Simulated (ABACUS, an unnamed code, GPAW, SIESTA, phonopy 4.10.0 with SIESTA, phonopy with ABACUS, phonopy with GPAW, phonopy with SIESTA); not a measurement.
Consider TlI, space group Pm-3m.

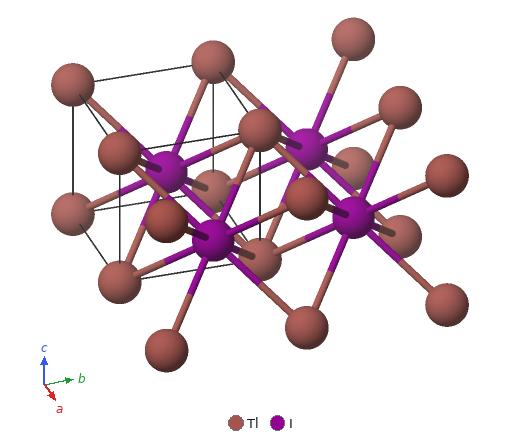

The structure (thallium brown, iodine purple). 2×2×1 cells are drawn. Some periodic images of atoms are drawn too.

```
Tl I
1.0
     4.04687    0.00000    0.00000
     0.00000    4.04687    0.00000
     0.00000    0.00000    4.04687
Tl I
1 1
Cartesian
  0.0000 0.0000 0.0000
  2.0234 2.0234 2.0234
```

Computed with phonopy 4.10.0 with SIESTA 5.4.2: DFT LDA, numerical atomic orbitals (SZP), PseudoDojo norm-conserving pseudopotentials converted to PSML. Run with grid guard on, SZP basis, cutoff 800 Ry, orbital energy shift 0.01 Ry, smearing width 0.01 eV, 6×6×6 k-mesh, own relaxed cell on, 1×1×1 supercell, displacement 0.03 Å, n displaced cells 2.

No LO-TO term; unit eigenvectors of the mass-weighted matrix.

The database entry behind the starting cell differs from later determinations by our own check (0.1 to 0.3 % short, probably kX units), so it need not match the best structure at ambient conditions.

**Question.** Give the vibrational modes at Γ at this level of theory.

2 atoms give 6 modes, of which three are translations at zero and 3 are optical. In the optical mode the centre of mass rests, so I takes the share M(Tl)/(M(I) + M(Tl)) = 62 % of the kinetic energy. The highest mode in this list at Γ, 54.0 cm⁻¹, has its largest share on I (62 % of the kinetic energy).

Modes at Γ, with each element's share of the kinetic energy:

| mode | frequency (cm⁻¹) | symmetry | Tl % | I % |
| --- | --- | --- | --- | --- |
| 1 | 0.0 | T1u | 62 | 38 |
| 2 | 0.0 | T1u | 62 | 38 |
| 3 | 0.0 | T1u | 62 | 38 |
| 4 | 54.0 | T1u | 38 | 62 |
| 5 | 54.0 | T1u | 38 | 62 |
| 6 | 54.0 | T1u | 38 | 62 |

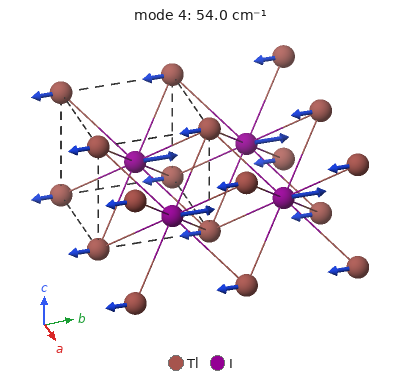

Displacement patterns of mode 4 at Γ; arrows are exaggerated. 2×2×1 cells are drawn.

Measured cost: 68 s on 2 threads of Intel Xeon at 2.80GHz (Skylake/Cascade Lake), shared host (SIESTA, forces on displaced supercells, LDA, TlI, 2 atoms, k-mesh 6×6×6, basis SZP, supercell 1×1×1).

[Host names and launcher messages were left out of these logs when they were recorded.]

[Logs are printed without paths, hosts, clocks, repeated set-up lines and the standing remarks that a program may print on its own settings, such as how far it seeks lower states.]

[Hosts, paths, dates, database ids (printed as entryN), source tags and the programs' standing remarks are cut or masked in the printed files.]
